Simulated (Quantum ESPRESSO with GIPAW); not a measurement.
# 67Zn shielding of ZnSe (Stilleite) under strain

GIPAW runs (PBEsol, plane-wave PAW from pslibrary 1.0.0 recipes, cutoffs 65 and 390 Ry, one 11×11×11 mesh for all shielding runs; Quantum ESPRESSO with GIPAW, a patched development version; no spin-orbit coupling, no macroscopic shape term) on ZnSe (Stilleite), space group F-43m before straining. The cell below is strained along the z axis of the cell given, with the other two held, and the atoms were let relax in pw.x at each strain but kept their fractional coordinates.

```
Se Zn
1.0
     0.00000    2.83380    2.83380
     2.83380    0.00000    2.83380
     2.83380    2.83380    0.00000
Se Zn
1 1
Cartesian
  1.4169 1.4169 1.4169
  0.0000 0.0000 0.0000
```

The cell is an entry of the Crystallography Open Database.

The bonds are those of Zn (atom 2; ZnSe4). One row is withheld.

```
strain (%)  mean bond (Å)  σ_iso Se (ppm)  σ_iso Zn (ppm)  span Zn (ppm)
      -1.5         2.4419         1673.55         1262.62            1.9
    -1.125         2.4450         1666.03         1267.73            1.4
     -0.75         2.4480               ?               ?              ?
         0         2.4541         1642.18         1283.22            0.0
    +0.375         2.4572         1633.76         1288.44            0.5
     +0.75         2.4603         1625.09         1293.68            1.0
      +1.5         2.4665         1606.98         1304.21            1.9
```

**Task.** Fit σ_iso of Zn against strain, judge whether a straight line is enough, and predict the withheld row at -0.75 %.

1. With n = 6: Σx = 0.000, Σy = 7699.90, Σx² = 6.4688, Σxy = 89.614.

2. Slope b = (nΣxy − ΣxΣy)/(nΣx² − (Σx)²) = 13.85 ppm per %, intercept a = (Σy − bΣx)/n = 1283.32 ppm.

3. Residuals (run less line), in the order of the table: +0.08, -0.00, -0.10, -0.07, -0.03, +0.11 ppm. They bend in one sense; the largest is 0.3 % of the range of σ, so a line serves for most purposes and a parabola takes up the rest: σ = 1283.23 + 13.866 x + 0.084 x², with residuals of 0.01 ppm or less.

4. At -0.75 % (inside the fitted range) the line gives 1272.93 ppm and the parabola 1272.87 ppm.

5. The run gives:

```
strain (%)  mean bond (Å)  σ_iso Se (ppm)  σ_iso Zn (ppm)  span Zn (ppm)
     -0.75         2.4480         1658.30         1272.87            1.0
```

Prediction less run: the line misses by +0.06 ppm, the parabola hits it to the digits shown. By the parabola, a strain of +1 % changes σ of Zn by +13.95 ppm and one of −1 % by -13.78 ppm; the mean slope is +13.85 ppm per %, or 17 ppm for 0.01 Å of mean bond length. The shift moves the opposite way, scaled by the slope of a reference line. Over the table σ of Se goes from 1673.55 to 1606.98 ppm. Zero strain is the database's lattice, not this functional's rest cell, and neither cutoff nor mesh was tested for the slopes. The omitted shape term, common to all sites, changes with strain too. This build of gipaw.x prints that it is not audited and that its numbers are no references by themselves. 67Zn is quadrupolar, so a real line also moves with the field gradient, which is not computed here.

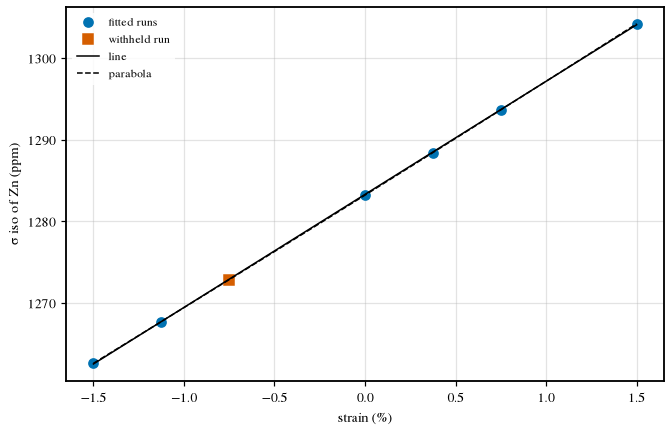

σ_iso of Zn against strain.

Wall times in the study that this comes from, which may hold more runs than are used here (PBEsol, ZnSe, 2 atoms, k-mesh 11×11×11, cutoff 65 Ry), all on 4 MPI ranks of Arm Neoverse V1, shared host:

| program | run | runs | wall time |
| --- | --- | --- | --- |
| Quantum ESPRESSO's pw.x | SCF | 7 | 20 to 40 s each |
| Quantum ESPRESSO's gipaw.x | NMR shieldings | 7 | 4.5 to 10 min each |

Each time is that of one step. Some steps read the files of earlier runs, which need not all be listed here.

[Banner, clock, file and message-heading lines were taken out of the pw.x and gipaw.x logs.]

[Logs are printed without paths, hosts, clocks, repeated set-up lines and the standing remarks that a program may print on its own settings, such as how far it seeks lower states.]

[Hosts, paths, dates, database ids (printed as entryN), source tags and the programs' standing remarks are cut or masked in the printed files.]

[This study's Quantum ESPRESSO runs used a patched development version (8.0dev).]
